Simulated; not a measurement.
# Formation energy of V_N(2) in Be₃N₂

An N vacancy (V_N(2)) in Be₃N₂ (P6₃/mmc), in a supercell of 120 atoms. The total energies were computed with r²SCAN, at geometries from PBEsol. The number in brackets tells inequivalent sites apart, in the order of the run's input. Zero on the horizontal axis is the valence edge.

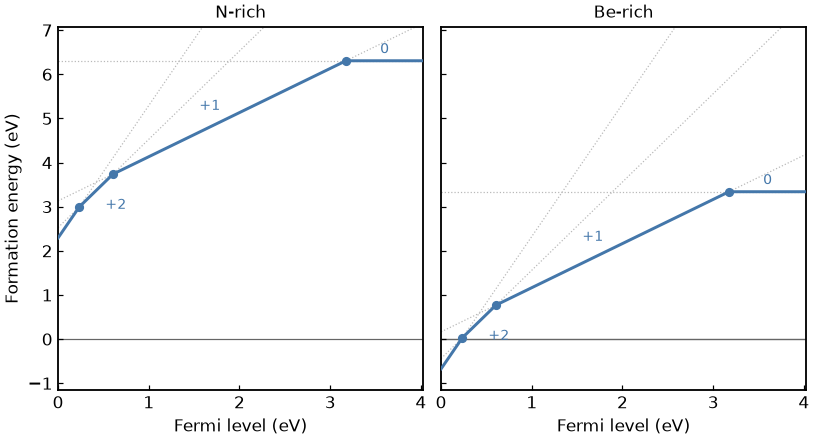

From the valence edge to the conduction edge the lowest charge state goes +3 → +2 → +1 → 0. The transition levels are ε(+3/+2) = 0.23 eV, ε(+2/+1) = 0.60 eV and ε(+1/0) = 3.17 eV above the valence edge. Going from N-rich to Be-rich conditions lowers all formation energies by 2.97 eV and leaves the transition levels where they are. Dotted lines continue the other charge states. Under Be-rich conditions the energy falls below zero for some positions of the Fermi level, where the crystal would take up the defect by itself. Each limit is set by that element alone; where another compound of these elements is stable, the true range is narrower. Charge states from +3 to 0 were run. The corrections for finite cell size reach 1.11 eV. The gap is 4.03 eV in r²SCAN, as a rule still less than the measured one. Whether Be₃N₂ takes this structure at room conditions isn't tested here.

Measured cost of this study's runs, whether or not they are used above, all on 4 threads of Arm Neoverse V2, shared host:

| run | level | formula | atoms | charge | k-mesh | cutoff | wall time |
| --- | --- | --- | --- | --- | --- | --- | --- |
| SCF and fields at the nuclei | r2SCAN, spin-polarised | Be72N47 | 119 | 0 | 1×1×1 | 500 eV | 2 min |
| SCF | r2SCAN | Be72N47 | 119 | +1 | 1×1×1 | 500 eV | 45 s |
| SCF and fields at the nuclei | r2SCAN, spin-polarised | Be72N47 | 119 | +2 | 1×1×1 | 500 eV | 2 min |
| SCF | r2SCAN | Be72N47 | 119 | +3 | 1×1×1 | 500 eV | 45 s |
| SCF | r2SCAN | Be3N2 | 30 | 0 | 2×2×1 | 500 eV | 3.4 s |
| SCF and bands | r2SCAN | Be3N2 | 10 | 0 | 11×11×3 | 500 eV | 5.1 s |
| place-levels (post-processing) | r2SCAN | Be72N47 | 119 | 0 | – | – | 0.36 s |

Each time is that of one step. Some steps read the files of earlier runs, which need not all be listed here.
